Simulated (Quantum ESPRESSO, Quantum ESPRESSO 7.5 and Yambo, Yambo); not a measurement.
# How the form of the self-energy moves the gap of SnS2 (Berndtite-2T)

How much does the gap of SnS2 (Berndtite-2T) depend on the approximation to the self-energy?

Main program and level: Quantum ESPRESSO 7.5 and Yambo 5.3.0; PBE and many-body steps on it, plane waves.

The database entry behind the starting cell differs from later determinations by our own check (c about 0.5 % short), so it need not match the best structure at ambient conditions.

## 1. The starting structure

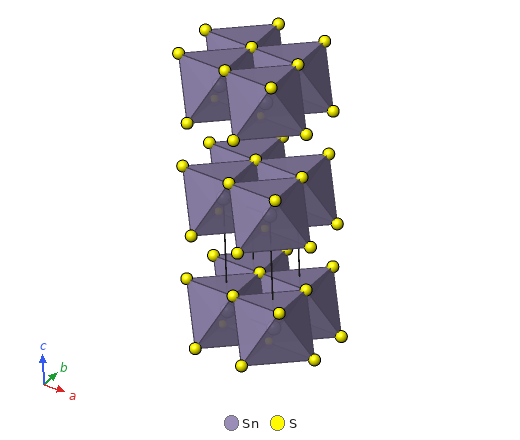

The cell as given, slightly off an axis (tin purple, sulfur yellow). 1×1×2 cells are drawn. Some periodic images of atoms are drawn too.

The cell and positions come from the Crystallography Open Database and are kept as given unless a step says otherwise.

## 2. Empty states on the mesh, 6×6×4 mesh, 217 bands

This step: Quantum ESPRESSO 7.5; DFT, PBE, plane waves, norm-conserving pseudopotentials.

The sums over transitions need many empty states on a uniform mesh; this step solves for them.

Contents of pw.in:

```
&control
  calculation = 'nscf'
  prefix = 'x'
  outdir = 'o'
  pseudo_dir = 'pseudo'
/
&system
  ibrav = 0
  nat = 3
  ntyp = 2
  ecutwfc = 84.0
  nbnd = 217
  force_symmorphic = .true.
/
&electrons
  conv_thr = 1e-9
  electron_maxstep = 80
  diago_full_acc = .true.
  diago_thr_init = 5e-6
/
ATOMIC_SPECIES
  Sn 118.71 Sn.upf
  S 32.06 S.upf
CELL_PARAMETERS angstrom
  3.6390000000 -0.0000000000 0.0000000000
  -1.8195000000 3.1514664444 0.0000000000
  0.0000000000 0.0000000000 5.8680000000
ATOMIC_POSITIONS crystal
  Sn 0.0000000000 0.0000000000 0.0000000000
  S 0.3333333333 0.6666666667 0.2500000000
  S 0.6666666667 0.3333333333 0.7500000000
K_POINTS automatic
  6 6 4 0 0 0
```

The run is started by

```bash
$ OMP_NUM_THREADS=1 mpirun -n 8 pw.x -nk 4 -in pw.in > pw.out
```

The log of the run:

```text
Program PWSCF v.7.5 starts

     This program is part of the open-source Quantum ESPRESSO suite
     for quantum simulation of materials; please cite
         "P. Giannozzi et al., J. Phys.:Condens. Matter 21 395502 (2009);
         "P. Giannozzi et al., J. Phys.:Condens. Matter 29 465901 (2017);
         "P. Giannozzi et al., J. Chem. Phys. 152 154105 (2020);
     in publications or presentations arising from this work. More details at

     Atomic positions and unit cell read from directory:
     o/x.save/

     Message from routine setup:
[...]
117.9010

          k = 0.0000 0.0000-0.3101 (  5900 PWs)   bands (ev):

[...]
52.2353  52.3344  52.3344  54.1516  54.1516  54.4842  55.1352  55.9137
     [... 16 further rows ...]
   114.7738 114.7738 114.8073 115.1768 115.1768 115.2605 115.7952 116.0633
   117.0809

          k = 0.0000 0.1925 0.0000 (  5881 PWs)   bands (ev):

     [... further k-points ...]

     highest occupied, lowest unoccupied level (ev):     7.5815    9.0421

     XML data file, pseudopotentials, collected wavefunctions

=------------------------------------------------------------------------------=
   JOB DONE.
=------------------------------------------------------------------------------=
```

Run time: 40 s. Hardware: 8 MPI ranks of AMD EPYC 7R43, shared host; peak memory 0.93 GiB.

This step gave:

```
gap                                                           : 1.461 eV
k of the valence top                                          : 0, 0, 0
k of the conduction bottom                                    : 0, -0.5, 0.25
least direct gap                                              : 1.946 eV
k points computed                                             : 24
lowest point of the top converged band, above the valence top : 109.4994 eV
```

On this mesh the gap is 1.461 eV.

The density comes from a self-consistent run that is not shown.

## 3. Conversion and set-up

This step: Yambo 5.3.0; conversion and set-up on PBE, plane waves, norm-conserving pseudopotentials.

The states are converted to the many-body program's format and the q mesh is built.

The run is started by

```bash
$ (cd o/x.save; p2y > p2y.log; mv SAVE ../..); yambo > setup.log
```

The log of the run:

```text
 Yambo, version 5.3.0

 [02] CORE Variables Setup
 =========================

  [02.01] Unit cells
  ==================

  Cell kind             :  HCP
  Atoms in the cell     :  Sn  S
  number of Sn atoms    :  1
  number of S  atoms    :  2

  List of atomic masses
  Mass of Sn    :  118.7100
  Mass of S     :  32.06000

  List of atomic coordinates    : [cc]
  Sn1       :  0.000000  0.000000  0.000000  order 1
  S1       : -0.34384E-09   3.9703       2.7722      order 2
  S2       :  3.438357  1.985136  8.316685  order 3

[...]
Q [ 1]         [rlu]:  0.000000  0.000000  0.000000
 Q [ 2]         [rlu]:  0.000000  0.000000  0.250000
 Q [ 3]         [rlu]:  0.000000  0.000000 -0.500000
[...]
Q [ 8]         [rlu]: -0.28299E-16  0.33333      0.25000
 Q [ 9]         [rlu]: -0.28299E-16  0.33333     -0.50000
 Q [10]         [rlu]:  0.42449E-16 -0.50000       0.0000
     [... 12 further rows ...]
 Q [23]         [rlu]: -0.28299E-16  0.33333     -0.25000
 Q [24]         [rlu]: -0.166667  0.500000 -0.250000

  [03.01] X indexes
  =================

   [03.01.01] Sigma indexes
   ========================

 [06] Game Over & Game summary
```

## 4. G0W0, Godby-Needs plasmon pole

Now the one-shot GW correction: screening in the RPA, then the self-energy of the levels asked for.

This step: G0W0 on PBE, plane waves, norm-conserving pseudopotentials.

Contents of gw2.in:

```
HF_and_locXC
gw0
dyson
ppa
em1d
rim_cut
RandQpts= 1000000
RandGvec= 1 RL
EXXRLvcs= 84 Ry
VXCRLvcs= 336 Ry
Chimod= "HARTREE"
% BndsRnXp
 1 | 98 |
%
NGsBlkXp= 9 Ry
% LongDrXp
 1 | 1 | 1 |
%
% GbndRnge
 1 | 98 |
%
DysSolver= "n"
ExtendOut
PPAPntXp= 27.21138 eV
% QPkrange
 1 | 1 | 16 | 19 |
 11 | 11 | 16 | 19 |
%
```

The run is started by

```bash
$ OMP_NUM_THREADS=1 mpirun -n 8 yambo -F gw2.in -J gw2 -C gw2 > gw2.log
```

The log of the run:

```text
 Yambo, version 5.3.0

 [02] CORE Variables Setup
 =========================

  [... cell, symmetries and grids as in the set-up ...]

  [02.05] Energies & Occupations
  ==============================

  [X] === General ===
  [X] Electronic Temperature                        :  0.000000  0.000000 [eV K]
  [X] Bosonic    Temperature                        :  0.000000  0.000000 [eV K]
  [X] Finite Temperature mode                       : no
  [X] El. density                                   :  0.50524E+24 [cm-3]
  [X] Fermi Level                                   :  7.581525 [eV]

  [X] === Gaps and Widths ===
  [X] Conduction Band Min                           :  1.460547 [eV]
  [X] Valence Band Max                              :  0.000000 [eV]
  [X] Filled Bands                                  :  17
  [X] Empty Bands                                   :   18  217
  [X] Direct Gap                                    :  1.945998 [eV]
  [X] Direct Gap localized at k                     :  11
  [X] Indirect Gap                                  :  1.460547 [eV]
  [X] Indirect Gap between kpts                     :   1  11
  [X] Last valence band width                       :  1.432691 [eV]
  [X] 1st conduction band width                     :  1.663301 [eV]

 [03] Transferred momenta grid and indexing
 ==========================================

 IBZ Q-points                                      :  24
 BZ  Q-points                                      :  144

 K/Q-points units:
 rlu = crystal or reduced units; cc = cartesian coordinates; iku = interal k-units

 Q [ 1]         [rlu]:  0.000000  0.000000  0.000000
 Q [ 2]         [rlu]:  0.000000  0.000000  0.250000
 Q [ 3]         [rlu]:  0.000000  0.000000 -0.500000
 Q [ 4]         [rlu]: -0.14150E-16  0.16667       0.0000
 Q [ 5]         [rlu]: -0.14150E-16  0.16667      0.25000
 Q [ 6]         [rlu]: -0.14150E-16  0.16667     -0.50000
 Q [ 7]         [rlu]: -0.28299E-16  0.33333       0.0000
 Q [ 8]         [rlu]: -0.28299E-16  0.33333      0.25000
 Q [ 9]         [rlu]: -0.28299E-16  0.33333     -0.50000
 Q [10]         [rlu]:  0.42449E-16 -0.50000       0.0000
     [... 12 further rows ...]
 Q [23]         [rlu]: -0.28299E-16  0.33333     -0.25000
 Q [24]         [rlu]: -0.166667  0.500000 -0.250000

 [04] Coloumb potential Random Integration (RIM)
 ===============================================

  [04.01] RIM initialization
  ==========================

  * Diagonal components only detected *

  8 x (sBL volume)        :  0.030345 [a.u.]
  sBZ random points       :  1000000
  Points outside the sBZ  :   7994252
  RL volume               :  0.546208 [a.u.]
  Integrated volume       :  0.546601 [a.u.]

  [04.02] RIM integrals
  =====================

  Gamma point sphere radius             :  0.056578 [a.u.]
  Points outside the sphere             :   799585
  [Int_sBZ(q=0) 1/q^2]*(Vol_sBZ)^(-1/3) =:  7.695732
                                 should be <:  7.795600

  Summary of Coulomb integrals for non-metallic bands |Q|[au] RIM/Bare

  Q [1] 0.100000E-4 0.987189 * Q [2] 0.141655 0.994503
  Q [4] 0.175840 1.082963 * Q [22] 0.225800 1.046350
  Q [5] 0.225800 1.044744 * Q [3] 0.283309 1.007194
  Q [13] 0.304563 1.028943 * Q [6] 0.333442 1.013090
  Q [14] 0.335894 1.021630 * Q [7] 0.351680 1.021793
  Q [23] 0.379137 1.017847 * Q [8] 0.379137 1.017330
[...]
Q [18] 0.544703 1.008181 * Q [11] 0.546207 1.009037
  Q [12] 0.598783 1.007100 * Q [19] 0.609127 1.007694
  Q [20] 0.625381 1.007025 * Q [21] 0.671788 1.005922

 [WARNING] [Xp] User bands 1-98 break level degeneracy

 [05] Dipoles
 ============

  [05.01] Setup: observables and procedures
  =========================================

  [WARNING] [x,Vnl] slows the Dipoles computation. To neglect it rename the ns.kb_pp file

 [06] Dynamic Dielectric Matrix (PPA)
 ====================================

 [SLK-Inversion]  Pools        :  2
 [SLK-Inversion]  BLACS grid   :  2  2

 [WR./gw2//ndb.pp]---------------------------------------------------------------
  Brillouin Zone Q/K grids (IBZ/BZ)                :   24  144   24  144
  RL vectors                                       :   7307 [WF]
  Coulomb cutoff potential                         : none
  Electronic Temperature                           :  0.000000 [K]
  Bosonic    Temperature                           :  0.000000 [K]
  PPA    diel. fun.  energies                      : Perdew, Burke & Ernzerhof(X)+Perdew, Burke & Ernzerhof(C)
  wavefunctions                                    : Perdew, Burke & Ernzerhof(X)+Perdew, Burke & Ernzerhof(C)
  Global Gauge                                     : length
  X matrix size                                    :  221
  X band range                                     :    1   98
  X e/h energy range                               : -1.000000 -1.000000 [eV]
  X Time ordering                                  : R
  X Hxc Kernel                                     : HARTREE
  X Drude frequency                                :  0.000000  0.000000
  X poles                                          :  100.0000 [o/o]
  RL vectors in the sum                            :   7307
  [r,Vnl] included                                 : yes
  Field direction                                  :  0.577350E-5  0.577350E-5  0.577350E-5
  BZ energy Double Grid                            : no
  BZ energy DbGd points                            : 0
  BZ Q point size factor                           : -1.000000
  X Optical Averaged directions                    : none

 [07] Local Exchange-Correlation + Non-Local Fock
 ================================================

 [VXC] Plane waves :   47183
 [EXS] Plane waves :   5895

 QP @ state[ 1 ] K range:  1  1
 QP @ state[ 1 ] b range:  16  19
 QP @ state[ 2 ] K range:  11  11
 QP @ state[ 2 ] b range:  16  19

 [xc] Functional : Perdew, Burke & Ernzerhof(X)+Perdew, Burke & Ernzerhof(C)
 [xc] LIBXC used to calculate xc functional
  PP Number of Atomic Species                      :  2
  NLCC RL compoments                               :   47183
  PP Number of Atomic Species                      :  2
  NLCC RL compoments                               :   47183

 [xc] E_xc :  -22.39318 [Ha]
      E_xc :  -44.78637 [Ry]

  Local XC kind (lXC) : Perdew, Burke & Ernzerhof(X)+Perdew, Burke & Ernzerhof(C)
  Non-Local XC kind (nlXC) : Hartree-Fock

  Corrections @ K [1] :  [eV]
 <16|nlXC|16> = -16.15252  0.96460E-17 <16|lXC|16> = -13.65703  0.000000
 <17|nlXC|17> = -16.29551  0.54443E-17 <17|lXC|17> = -13.51834 -0.47204E-16
 <18|nlXC|18> = -9.435944  0.56519E-18 <18|lXC|18> = -13.12503  0.000000
 <19|nlXC|19> = -6.686185 -0.90128E-18 <19|lXC|19> = -10.99499 -0.75527E-15

  Corrections @ K [11] :  [eV]
 <16|nlXC|16> = -15.93124  0.33800E-17 <16|lXC|16> = -12.98298  0.000000
 <17|nlXC|17> = -16.09175 -0.15421E-16 <17|lXC|17> = -13.46680  0.37763E-15
 <18|nlXC|18> = -9.125205  0.10762E-17 <18|lXC|18> = -12.61169 -0.23602E-16
 <19|nlXC|19> = -6.365579  0.17014E-17 <19|lXC|19> = -10.77225  0.000000

 [08] Dyson equation: Newton solver
 ==================================

  [08.01] G0W0 (W PPA)
  ====================

  [  GW  ] Bands range     :    1   98
  [GW/PPA] G damping       :  0.100000 [eV]

  QP @ state[ 1 ] K range:  1  1
  QP @ state[ 1 ] b range:  16  19
  QP @ state[ 2 ] K range:  11  11
  QP @ state[ 2 ] b range:  16  19

   Sc/G bands                                       :    1   98
   Sc/G damping                                     :  0.100000 ev
   Sc bands terminator                              : no
   Sx RL components                                 :   5895

   QP @ state[ 1 ] K range                          :  1  1
   QP @ state[ 1 ] b range                          :  16  19
   QP @ state[ 2 ] K range                          :  11  11
   QP @ state[ 2 ] b range                          :  16  19
   GF energies kind                                 : Perdew, Burke & Ernzerhof(X)+Perdew, Burke & Ernzerhof(C)
   GF WF`s kind                                     : Perdew, Burke & Ernzerhof(X)+Perdew, Burke & Ernzerhof(C)
   Xs energies kind                                 : Perdew, Burke & Ernzerhof(X)+Perdew, Burke & Ernzerhof(C)
   Xs WF`s kind                                     : Perdew, Burke & Ernzerhof(X)+Perdew, Burke & Ernzerhof(C)

 [11] Game Over & Game summary
```

This step gave:

| Quantity | Value |
| --- | --- |
| G0W0 gap on the points computed | 2.442 eV |
| starting gap on the mesh | 1.461 eV |
| k of the valence top | 0, 0, 0 |
| k of the conduction bottom | 0, -0.5, 0.25 |
| least direct G0W0 gap on the computed points | 2.895 eV |
| Z at the valence top | 0.7724 |
| Z at the conduction bottom | 0.8005 |

The gap on the mesh goes from 1.46 eV to 2.44 eV, a correction of +0.98 eV.

[end of part 1 of 2]

[Paths, hosts, dates, memory and timing lines, banners, echoed tables and standing remarks are left out of the program output.]

[Logs are printed without paths, hosts, clocks, repeated set-up lines and the standing remarks that a program may print on its own settings, such as how far it seeks lower states.]

[Runs of the session that timed out or met a known fault of the program may be left out.]

[Hosts, paths, dates, database ids (printed as entryN), source tags and the programs' standing remarks are cut or masked in the printed files.]
